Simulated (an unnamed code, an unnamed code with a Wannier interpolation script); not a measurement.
**AcOCl (P4/nmm): what limits a Wannier interpolation of GW**

How do the Wannier model and the GW settings move the interpolated bands of AcOCl (P4/nmm)?

Calculated with the unnamed code; maximally localised Wannier functions, LDA, plane waves, PAW.

The database entry behind the starting cell is an old determination (1949), so it need not match the best structure at ambient conditions.

## Step 1: Set-up

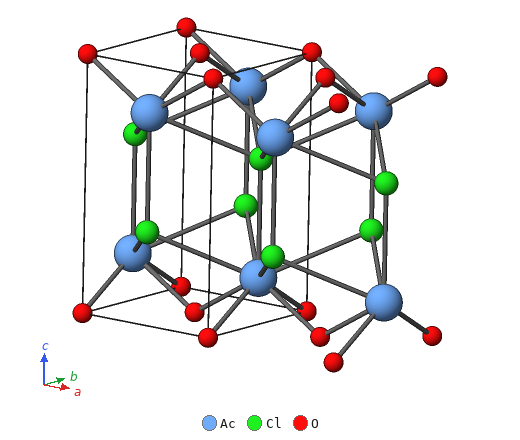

The cell as given, from a free direction (actinium blue, chlorine green, oxygen red). 2×1×1 cells are drawn. Some periodic images of atoms are drawn too.

The cell and positions come from the Crystallography Open Database and are kept as given unless a step says otherwise. Spin-orbit coupling is left out unless a step names it. The default PAW set here is soft_2. Its files were made with PBE.

## Step 2: Wannier model on 8×8×4

Localised functions give a small Hamiltonian that interpolates between mesh points at no cost.

File input.yaml:

```yaml
crystal:
  lattice:
    - [4.25, 0.0, 0.0]
    - [0.0, 4.25, 0.0]
    - [0.0, 0.0, 7.08]
  atoms:
    - { symbol: Ac, position: [0.0, 0.5, 0.18] }
    - { symbol: Ac, position: [0.5, 0.0, 0.82] }
    - { symbol: Cl, position: [0.0, 0.5, 0.64] }
    - { symbol: Cl, position: [0.5, 0.0, 0.36] }
    - { symbol: O, position: [0.0, 0.0, 0.0] }
    - { symbol: O, position: [0.5, 0.5, 0.0] }
kpoints:
  mp_grid: { grid: [4, 4, 2] }
hamiltonian:
  xc: lda
scf:
  occupations: { method: fixed }
  n_extra_bands: 68
output:
  wannier:
    kmesh: [8, 8, 4]
    projections:
      - { species: Ac, l: d, shell: 6 }
      - { species: Ac, l: f, shell: 5 }
      - { species: Cl, l: p, shell: 3 }
      - { species: O, l: p, shell: 2 }
    minimise: true
    write_hr: true
    seedname: w
    conv_tol: 1.0e-07
    max_iter: 4000
    disentanglement:
      window: [5.3, 20.46]
      frozen_window: [5.3, 13.48]
      conv_tol: 1.0e-08
```

Command:

```console
$ dft run input.yaml --threads 16 --pin off --max-ram 27648MiB --backend cpu --events-out ev --progress --plain --runs-dir out
```

Numbers of over 12 decimals in the logs are rounded to 6 here.

What it wrote:

```text
Ac: projections on atomic orbitals take those of the free atom [Xe 4f14] 5d10 5f0 6s2 6p6 6d1 7s2, of charge +0.00 (hamiltonian.pseudopotentials.projection_atoms); the dataset's partial waves leave at most 8.6e-6 of an orbital's norm unspanned inside its sphere
scf.n_extra_bands = 68 over 34 filled bands (N_el = 68.0): the run solves 102 bands
Engine: dft, aarch64-unknown-linux-gnu
Pseudopotentials: kind: paw
Pseudopotential: Ac, paw, valence charge 21, recommended cutoff 590 eV (normal), Ac.paw
Pseudopotential: Cl, paw, valence charge 7, recommended cutoff 420 eV (normal), Cl.paw
Pseudopotential: O, paw, valence charge 6, recommended cutoff 420 eV (normal), O.paw
Functional definition: SPW92
  exchange = slater_x
  correlation = pw_c
Crystal: 6 atoms, lattice volume = 127.883 Å³
Basis set: ecut = 590 eV, 4193 PW (Γ)
Bands: 102, of which v1, the nominal top of the filled ones, is band 34 counted from 1 (33 counted from 0)
Symmetry: 16 space group operations
Space group: P4/nmm (ITA 129), of the structure as read, at distance tolerance 5.0e-5 Å
k-points: 12 of 32
Non-local potential: Ac, projectors of the file, l = 0: 3, l = 1: 3, l = 2: 3, l = 3: 3
Non-local potential: Cl, projectors of the file, l = 0: 2, l = 1: 2, l = 2: 2
Non-local potential: O, projectors of the file, l = 0: 2, l = 1: 2, l = 2: 1
PAW form: soft (Blöchl's): semilocal exchange-correlation on the pseudo side does not see the compensation charge
PAW frozen core: Ac, regenerated for the run's functional, and the local potential with it (the file was generated under x = pbe(κ = 0.804, μ = 0.219515), c = pbe(β = 0.066725))
PAW frozen core: Cl, regenerated for the run's functional, and the local potential with it (the file was generated under x = pbe(κ = 0.804, μ = 0.219515), c = pbe(β = 0.066725))
PAW frozen core: O, regenerated for the run's functional, and the local potential with it (the file was generated under x = pbe(κ = 0.804, μ = 0.219515), c = pbe(β = 0.066725))
PAW one-centre angular grid: Ac, 590 points (default); XC on 64 Gauss nodes
PAW one-centre angular grid: Cl, 110 points (default); XC on 64 Gauss nodes
PAW one-centre angular grid: O, 110 points (default); XC on 64 Gauss nodes
Initial density: superposition of atomic densities (chi_scale 0.1, normalization cell, long waves kept (reshape's long-wave potential 0.03 eV rms))
Initial wavefunctions: pseudopotential atomic-orbital guess
Functional: x = slater, c = lda
SCF iter   1: F=—  HF=-34570.641623 eV  |F-HF|=—  |Δ(HF+E_count)|=         —  Δρ=7.06e-2  dr2=1.60e1  ethr=3.10e-3  ⟨swp⟩=6.2  Hψ=4424  notcnv=0  defer=765
preconditioner: auto → Resta (q_TF=auto, 2.456 Å⁻¹)  ε∞=1.9  [insulator: Δε(μ)=2.464 eV  Ē_g=23.532 eV  n_scr=36 (ndim 8)  ℏωp=21.8 eV  f_vac=0.000  ε∞_Penn≈1.9]
SCF iter   2: F=—  HF=-34565.782478 eV  |F-HF|=—  |Δ(HF+E_count)|=    4.86e0  Δρ=2.48e-2  dr2=9.56e-1  ethr=3.10e-3  ⟨swp⟩=4.0  Hψ=1799  notcnv=0  defer=784
SCF iter   3: F=—  HF=-34565.463344 eV  |F-HF|=—  |Δ(HF+E_count)|=   3.19e-1  Δρ=1.12e-2  dr2=1.88e-1  ethr=1.41e-3  ⟨swp⟩=2.0  Hψ=1455  notcnv=0  defer=780
SCF iter   4: F=—  HF=-34565.396565 eV  |F-HF|=—  |Δ(HF+E_count)|=   6.68e-2  Δρ=2.08e-3  dr2=4.99e-3  ethr=2.77e-4  ⟨swp⟩=3.0  Hψ=805  notcnv=0  defer=790
SCF iter   5: F=—  HF=-34565.396629 eV  |F-HF|=—  |Δ(HF+E_count)|=   6.48e-5  Δρ=1.19e-3  dr2=1.95e-3  ethr=7.34e-6  ⟨swp⟩=3.4  Hψ=1471  notcnv=0  defer=792
SCF iter   6: F=—  HF=-34565.396349 eV  |F-HF|=—  |Δ(HF+E_count)|=   2.81e-4  Δρ=6.02e-4  dr2=4.07e-4  ethr=2.87e-6  ⟨swp⟩=2.3  Hψ=767  notcnv=0  defer=792
SCF iter   7: F=—  HF=-34565.396276 eV  |F-HF|=—  |Δ(HF+E_count)|=   7.25e-5  Δρ=1.19e-4  dr2=1.62e-5  ethr=5.99e-7  ⟨swp⟩=2.1  Hψ=657  notcnv=0  defer=791
SCF iter   8: F=—  HF=-34565.396311 eV  |F-HF|=—  |Δ(HF+E_count)|=   3.55e-5  Δρ=2.15e-5  dr2=5.16e-7  ethr=2.38e-8  ⟨swp⟩=1.8  Hψ=820  notcnv=0  defer=785
SCF iter   9: F=-34565.396312 eV  HF=-34565.396312 eV  |F-HF|=3.93e-10  |Δ(HF+E_count)|=   3.10e-7  Δρ=3.87e-6  dr2=1.81e-8  ethr=1.47e-10  ⟨swp⟩=16.4  Hψ=12152  notcnv=0
SCF 1 converged in 9 iterations: F = -34565.396312 eV  dr2 = 1.81e-8
[...]
NSCF: frozen V_eff on 49 k-points
the Wannier pass solved 49 of the 256 points of its mesh, and has the states at the others by symmetry: states obtained by the crystal's operations at points that were solved too leave a residual of 8.27e-13 eV (read by the count's bands and the next), within 6.67e-6 eV
SCF converged after 9 iterations
Free energy (F): -34565.396312 eV
Harris-Foulkes:  -34565.396312 eV  (|F-HF|=3.93e-10)
Internal energy: -34565.396312 eV  (E = F + TS)
E sigma→0 (E₀):  -34565.396312 eV
Fermi energy:    8.911866 eV
--- Per-component energies (eV) ---
  E_band       = -1234.759944
  E_kinetic    = 1469.143803
  E_local      = -8484.443482  (includes V_loc(G=0)·N_el)
  E_nonlocal   = 1437.760727
  E_hartree    = 3088.188431
  E_xc         = -1587.193563
  E_vxc        = -884.680388  (∫ρ·V_xc dr)
  E_paw        = -24139.176345  (= ΣΔE_a)
  E_vpaw       = -948.918167  (= ΣTr[D̂ρ^β])
  E_aug_tail   = 0.001932  (compensation charges beyond the density's cutoff)
  E_ewald      = -6350.971835
  E_core_change = 1.294021  (= ΣΔE_core)
  E_smearing   = -0.000000  (= −TS)
  E_closure    = -0.000000  (closes the sum)
  Σ components = -34565.396312   (vs F -34565.396312, Δ=0.00e0)
--- Band table (eV; the first three rows and the last of 12) ---
  k-point 0: bands = [... 30 lower, 7.7347, 8.4698, 8.8905, 8.8905, 12.9757, 13.5647, 14.4562, 14.8425, ... 64 higher]
  k-point 1: bands = [... 30 lower, 7.7840, 7.9210, 8.8146, 8.8146, 13.8122, 13.9169, 14.5620, 14.9767, ... 64 higher]
  k-point 2: bands = [... 30 lower, 7.6419, 8.2933, 8.5449, 8.5648, 13.9821, 14.5515, 14.7036, 14.9835, ... 64 higher]
  k-point 11: bands = [... 30 lower, 8.3686, 8.3686, 8.6951, 8.6951, 15.3918, 15.3918, 15.5558, 15.5558, ... 64 higher]
Wannier search: line search 1 of at most 4000: gauge-dependent spread (as the search counts it) 18.2507489 Å², largest recent change 6.0e0 Å² and fall left 3.9e-2 Å² against conv_tol 1.0e-7 Å², 0 stops escaped
WARN: <dir> 4872 periodic images of 4768 elements of H(R) lie 4.88e-4 to 1.95e-3 Å beyond their element's nearest image, near the 9.77e-4 Å window within which an element is shared among its images; whether they share it moves the interpolated H(k) by 1.1e-2 eV (Frobenius norm, root mean square over the Brillouin zone); at the model's own mesh points H(k) does not change
```

The job ended after 40 s (16 threads of Arm Neoverse N1, shared host; peak memory 2.6 GiB; 7.6 min of CPU time).

This step gave:

```yaml
gauge_invariant_spread: 63.77 Å²
diagonal_spread: 0.06179 Å²
off_diagonal_spread: 10.20 Å²
total_spread: 74.03 Å²
least_projectability: 0.3786
localisation_steps: 51
disentanglement_steps: 711
r_m_s_interpolation_error: 6.08e-4 eV
r_m_s_error_near_the_gap: 6.71e-4 eV
```

Near the gap the model misses directly solved bands by 0.7 meV r.m.s. and by 6 meV at most in the window tested. This tests the starting bands, not the corrections carried with them.

## Step 3: Wannier model on 4×4×2

Changes to input.yaml since step 2:

```diff
@@ -21,3 +21,3 @@
   wannier:
-    kmesh: [8, 8, 4]
+    kmesh: [4, 4, 2]
     projections:
```

What it wrote:

```text
[...]
Crystal: 6 atoms, lattice volume = 127.883 Å³
Basis set: ecut = 590 eV, 4193 PW (Γ)
Bands: 102, of which v1, the nominal top of the filled ones, is band 34 counted from 1 (33 counted from 0)
[... 1 set-up line as in the run before ...]
[...]
k-points: 12 of 32
[...]
SCF iter   1: F=—  HF=-34570.641623 eV  |F-HF|=—  |Δ(HF+E_count)|=         —  Δρ=7.06e-2  dr2=1.60e1  ethr=3.10e-3  ⟨swp⟩=6.2  Hψ=4424  notcnv=0  defer=765
[...]
SCF iter   9: F=-34565.396312 eV  HF=-34565.396312 eV  |F-HF|=3.93e-10  |Δ(HF+E_count)|=   3.10e-7  Δρ=3.87e-6  dr2=1.81e-8  ethr=1.47e-10  ⟨swp⟩=16.4  Hψ=12152  notcnv=0
SCF 1 converged in 9 iterations: F = -34565.396312 eV  dr2 = 1.81e-8
[...]
NSCF: frozen V_eff on 15 k-points
[...]
SCF converged after 9 iterations
Free energy (F): -34565.396312 eV
[...]
Internal energy: -34565.396312 eV  (E = F + TS)
E sigma→0 (E₀):  -34565.396312 eV
Fermi energy:    8.911866 eV
[...]
--- Band table (eV; the first three rows and the last of 12) ---
  k-point 0: bands = [... 30 lower, 7.7347, 8.4698, 8.8905, 8.8905, 12.9757, 13.5647, 14.4562, 14.8425, ... 64 higher]
  k-point 1: bands = [... 30 lower, 7.7840, 7.9210, 8.8146, 8.8146, 13.8122, 13.9169, 14.5620, 14.9767, ... 64 higher]
  k-point 2: bands = [... 30 lower, 7.6419, 8.2933, 8.5449, 8.5648, 13.9821, 14.5515, 14.7036, 14.9835, ... 64 higher]
  k-point 11: bands = [... 30 lower, 8.3686, 8.3686, 8.6951, 8.6951, 15.3918, 15.3918, 15.5558, 15.5558, ... 64 higher]
[...]
```

Elapsed: 10 s, on 16 threads; peak memory 1.9 GiB.

Numbers from this step:

```
gauge-invariant spread     : 56.76 Å²
diagonal spread            : 0.07971 Å²
off-diagonal spread        : 10.64 Å²
total spread               : 67.47 Å²
least projectability       : 0.2231
localisation steps         : 77
disentanglement steps      : 257
r.m.s. interpolation error : 0.007655 eV
r.m.s. error near the gap  : 0.008027 eV
```

Near the gap the model misses directly solved bands by 8.0 meV r.m.s. and by 42 meV at most in the window tested. This tests the starting bands, not the corrections carried with them.

Frozen up to 4.56 eV; above it the model need not follow the bands. The electronic bands at the labelled points (eV, zero at the valence-band top; v1 is the highest filled band, c1 the lowest empty one):

```
    point     v4     v3     v2     v1    c1    c2    c3    c4
        Γ  -1.18  -0.44  -0.02  -0.02  4.06  4.89  5.93  6.10
        X  -1.06  -1.06  -0.44  -0.44  5.41  5.41  6.19  6.19
        M  -0.62  -0.62  -0.19  -0.19  6.24  6.24  6.58  6.58
        Γ  -1.18  -0.44  -0.02  -0.02  4.06  4.89  5.93  6.10
        Z  -1.13  -0.99  -0.10  -0.10  4.90  5.00  6.06  6.42
        R  -0.67  -0.67  -0.48  -0.48  5.47  5.47  6.64  6.64
        A  -0.54  -0.54  -0.22  -0.22  6.49  6.49  6.81  6.81
        Z  -1.13  -0.99  -0.10  -0.10  4.90  5.00  6.06  6.42
jump to X  -1.06  -1.06  -0.44  -0.44  5.41  5.41  6.19  6.19
        R  -0.67  -0.67  -0.48  -0.48  5.47  5.47  6.64  6.64
jump to M  -0.62  -0.62  -0.19  -0.19  6.24  6.24  6.58  6.58
        A  -0.54  -0.54  -0.22  -0.22  6.49  6.49  6.81  6.81
```

The same for Kohn-Sham, solved directly:

```csv
point,v4,v3,v2,v1,c1,c2,c3,c4
Γ,-1.18,-0.44,-0.02,-0.02,4.06,4.65,5.54,5.93
X,-1.06,-1.06,-0.44,-0.44,5.41,5.41,5.90,5.90
M,-0.62,-0.62,-0.19,-0.19,5.96,5.96,6.57,6.57
Γ,-1.18,-0.44,-0.02,-0.02,4.06,4.65,5.54,5.93
Z,-1.13,-0.99,-0.10,-0.10,4.90,5.00,5.65,6.06
R,-0.67,-0.67,-0.48,-0.48,5.47,5.47,6.64,6.64
A,-0.54,-0.54,-0.22,-0.22,6.48,6.48,6.64,6.64
Z,-1.13,-0.99,-0.10,-0.10,4.90,5.00,5.65,6.06
X,-1.06,-1.06,-0.44,-0.44,5.41,5.41,5.90,5.90
R,-0.67,-0.67,-0.48,-0.48,5.47,5.47,6.64,6.64
M,-0.62,-0.62,-0.19,-0.19,5.96,5.96,6.57,6.57
A,-0.54,-0.54,-0.22,-0.22,6.48,6.48,6.64,6.64
```

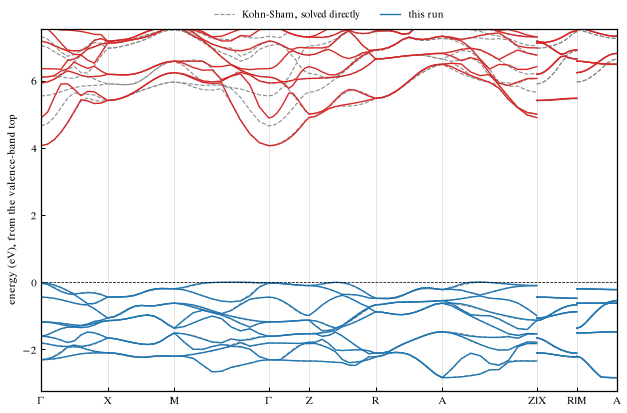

Electronic bands along the path; lines of filled and empty bands in two colours; dashed: Kohn-Sham, solved directly.

## Step 4: A faulty Wannier input

Changes to input.yaml since step 3:

```diff
@@ -33,4 +33,4 @@
     disentanglement:
-      window: [5.3, 20.46]
-      frozen_window: [5.3, 13.48]
+      window: [5.3, 12.98]
+      frozen_window: [5.3, 12.78]
       conv_tol: 1.0e-08
```

What it wrote:

```text
Ac: projections on atomic orbitals take those of the free atom [Xe 4f14] 5d10 5f0 6s2 6p6 6d1 7s2, of charge +0.00 (hamiltonian.pseudopotentials.projection_atoms); the dataset's partial waves leave at most 8.6e-6 of an orbital's norm unspanned inside its sphere
scf.n_extra_bands = 68 over 34 filled bands (N_el = 68.0): the run solves 102 bands
[... 8 set-up lines as in the run before ...]
Crystal: 6 atoms, lattice volume = 127.883 Å³
Basis set: ecut = 590 eV, 4193 PW (Γ)
Bands: 102, of which v1, the nominal top of the filled ones, is band 34 counted from 1 (33 counted from 0)
[... 2 set-up lines as in the run before ...]
k-points: 12 of 32
[... 5 set-up lines as in the run before ...]
[...]
NSCF: frozen V_eff on 15 k-points
the Wannier pass solved 15 of the 32 points of its mesh, and has the states at the others by symmetry: states obtained by the crystal's operations at points that were solved too leave a residual of 6.61e-13 eV (read by the count's bands and the next), within 1.67e-5 eV
SCF converged after 9 iterations
Free energy (F): -34565.396312 eV
Harris-Foulkes:  -34565.396312 eV  (|F-HF|=3.93e-10)
Internal energy: -34565.396312 eV  (E = F + TS)
E sigma→0 (E₀):  -34565.396312 eV
Fermi energy:    8.911866 eV
--- Per-component energies (eV) ---
  E_band       = -1234.759944
  E_kinetic    = 1469.143803
  E_local      = -8484.443482  (includes V_loc(G=0)·N_el)
  E_nonlocal   = 1437.760727
  E_hartree    = 3088.188431
  E_xc         = -1587.193563
  E_vxc        = -884.680388  (∫ρ·V_xc dr)
  E_paw        = -24139.176345  (= ΣΔE_a)
  E_vpaw       = -948.918167  (= ΣTr[D̂ρ^β])
  E_aug_tail   = 0.001932  (compensation charges beyond the density's cutoff)
  E_ewald      = -6350.971835
  E_core_change = 1.294021  (= ΣΔE_core)
  E_smearing   = -0.000000  (= −TS)
  E_closure    = -0.000000  (closes the sum)
  Σ components = -34565.396312   (vs F -34565.396312, Δ=0.00e0)
--- Band table (eV; the first three rows and the last of 12) ---
  k-point 0: bands = [... 30 lower, 7.7347, 8.4698, 8.8905, 8.8905, 12.9757, 13.5647, 14.4562, 14.8425, ... 64 higher]
  k-point 1: bands = [... 30 lower, 7.7840, 7.9210, 8.8146, 8.8146, 13.8122, 13.9169, 14.5620, 14.9767, ... 64 higher]
  k-point 2: bands = [... 30 lower, 7.6419, 8.2933, 8.5449, 8.5648, 13.9821, 14.5515, 14.7036, 14.9835, ... 64 higher]
  k-point 11: bands = [... 30 lower, 8.3686, 8.3686, 8.6951, 8.6951, 15.3918, 15.3918, 15.5558, 15.5558, ... 64 higher]
Error: output.wannier: at mesh point 0 (counted from 0) output.wannier.disentanglement.window holds 13 states for 36 functions, beside 0 of inner shells that are left out. Raise the window's top, and output.wannier.disentanglement.top_band where it is typed. No Wannier file is written
```

Elapsed: 7.7 s, on 16 threads; peak memory 1.9 GiB.

The self-consistent loop converged; the step after it was not made. The program's words: output.wannier: at mesh point 0 (counted from 0) output.wannier.disentanglement.window holds 13 states for 36 functions, beside 0 of inner shells that are left out. Raise the window's top, and output.wannier.disentanglement.top_band where it is typed. No Wannier file is written

The fault put into this input: an outer window with too few states.

## Step 5: G0W0: 4×4×2 mesh, 533 empty bands, screening to 150 eV

Now the one-shot GW correction: screening in the RPA, then the self-energy of the levels asked for.

This step: G0W0 on LDA, plane waves, PAW.

input.yaml, the sections that differ from step 4:

```yaml
scf:
  occupations: { method: fixed }
gw:
  n_empty_bands: 533
  ecut_chi: 150.0
  qp_bands: [v12, c1]
  screening: { model: contour_deformation }
# crystal, kpoints, hamiltonian: as in step 4
# output: removed
```

What it wrote:

```text
[...]
Crystal: 6 atoms, lattice volume = 127.883 Å³
Basis set: ecut = 590 eV, 4193 PW (Γ)
Bands: 41, of which v1, the nominal top of the filled ones, is band 34 counted from 1 (33 counted from 0)
[... 1 set-up line as in the run before ...]
[...]
k-points: 12 of 32
[...]
0    30      7.7347   -23.5649     3.8158   -18.8694  0.7659     6.8451     6.8550  root
[...]
11    32      8.3686   -23.6654     3.5667   -19.2177  0.7704     7.4787     7.4876  root
    11    33      8.6951   -24.7166     4.0484   -19.9756  0.7611     7.9967     8.0024  root
    11    34      8.6951   -24.7166     4.0484   -19.9756  0.7611     7.9967     8.0024  root
    11    35     15.3918    -8.4071    -4.8925   -14.6193  0.8212    16.7285    16.7115  root
[key lines of the parts left out:]
SCF converged after 9 iterations
Free energy (F): -34565.396312 eV
Fermi energy:    8.911799 eV
```

It took 5.7 min on 16 threads; peak memory 6.8 GiB.

The G0W0 gap on the mesh is 5.683 eV.

## Step 6: G0W0: 4×4×2 mesh, 247 empty bands, screening to 90 eV, plasmon pole

Changes to input.yaml since step 5:

```diff
@@ -19,5 +19,5 @@
 gw:
-  n_empty_bands: 533
-  ecut_chi: 150.0
+  n_empty_bands: 247
+  ecut_chi: 90
   qp_bands: [v12, c1]
-  screening: { model: contour_deformation }
+  screening: { model: godby_needs }
```

What it wrote:

```text
[...]
Crystal: 6 atoms, lattice volume = 127.883 Å³
Basis set: ecut = 590 eV, 4193 PW (Γ)
Bands: 41, of which v1, the nominal top of the filled ones, is band 34 counted from 1 (33 counted from 0)
[... 1 set-up line as in the run before ...]
[...]
k-points: 12 of 32
[...]
0    30      7.7347   -23.5649     4.0545   -18.8694  0.7931     7.0904     7.0936  root
[...]
11    32      8.3686   -23.6654     3.8315   -19.2177  0.7939     7.7502     7.7524  root
    11    33      8.6951   -24.7166     4.3173   -19.9756  0.7862     8.2701     8.2712  root
    11    34      8.6951   -24.7166     4.3173   -19.9756  0.7862     8.2701     8.2712  root
    11    35     15.3918    -8.4071    -4.6745   -14.6193  0.8373    16.9423    16.9295  root
[key lines of the parts left out:]
SCF converged after 9 iterations
Free energy (F): -34565.396312 eV
Fermi energy:    8.911799 eV
```

Run time: 1.8 min. Hardware: 16 threads; peak memory 2.9 GiB; 22 min of CPU time.

The G0W0 gap on the mesh is 5.515 eV.

## Step 7: Interpolated results

Times are wall times on 16 threads of Arm Neoverse N1, shared host, good to a factor of about two.

```
GW mesh  empty bands  cutoff (eV)            frequency  gap on mesh (eV)  gap over zone (eV)  direct gap (eV)  valence width (eV)  GW time
  4×4×2          533          150  contour deformation             5.683               5.648            5.800               4.046  5.7 min
  4×4×2          247           90         plasmon pole             5.515               5.481            5.636               4.257  1.8 min
```

## Step 8: What came out

* 4×4×2 mesh, 533 empty bands, screening to 150 eV: 5.65 eV
* 4×4×2 mesh, 247 empty bands, screening to 90 eV, plasmon pole: 5.48 eV

The largest change, −0.17 eV in the gap over the zone, comes with 4×4×2 mesh, 247 empty bands, screening to 90 eV, plasmon pole. The first run is a reference, not a converged one, and where a row moves several settings no single cause can be named. Coarser Wannier mesh (4×4×2): the miss near the gap goes from under 1 (the model on 8×8×4) to 8 meV and the total spread from 74.0 to 67.5 Å². With 4×4×2 mesh, 247 empty bands, screening to 90 eV, plasmon pole the gap over the zone moves by −0.17 eV and that on the mesh by −0.17 eV. Gaps over the zone and on the mesh differ where an edge lies off the mesh, or where a GW run starts from another density: the starting gap over the zone is 4.061 eV, on the GW meshes it is 4.064 eV. The 4×4×2 mesh is coarse for this cell (its supercell is 14 Å along the shortest edge). The RPA ε∞ on it, from the LDA start, is 3.85 and 4.05; such meshes misread the long-range screening, most where the gap is narrow. The compound holds f electrons or empty f levels, where one-shot G0W0 is unsure. The many-body steps are scalar-relativistic: spin-orbit coupling is not in them.

[Paths, hosts, dates, memory and timing lines, banners, echoed tables and standing remarks are left out of the program output.]

[Logs are printed without paths, hosts, clocks, repeated set-up lines and the standing remarks that a program may print on its own settings, such as how far it seeks lower states.]

[Runs of the session that timed out or met a known fault of the program may be left out.]

[Hosts, paths, dates, database ids (printed as entryN), source tags and the programs' standing remarks are cut or masked in the printed files.]
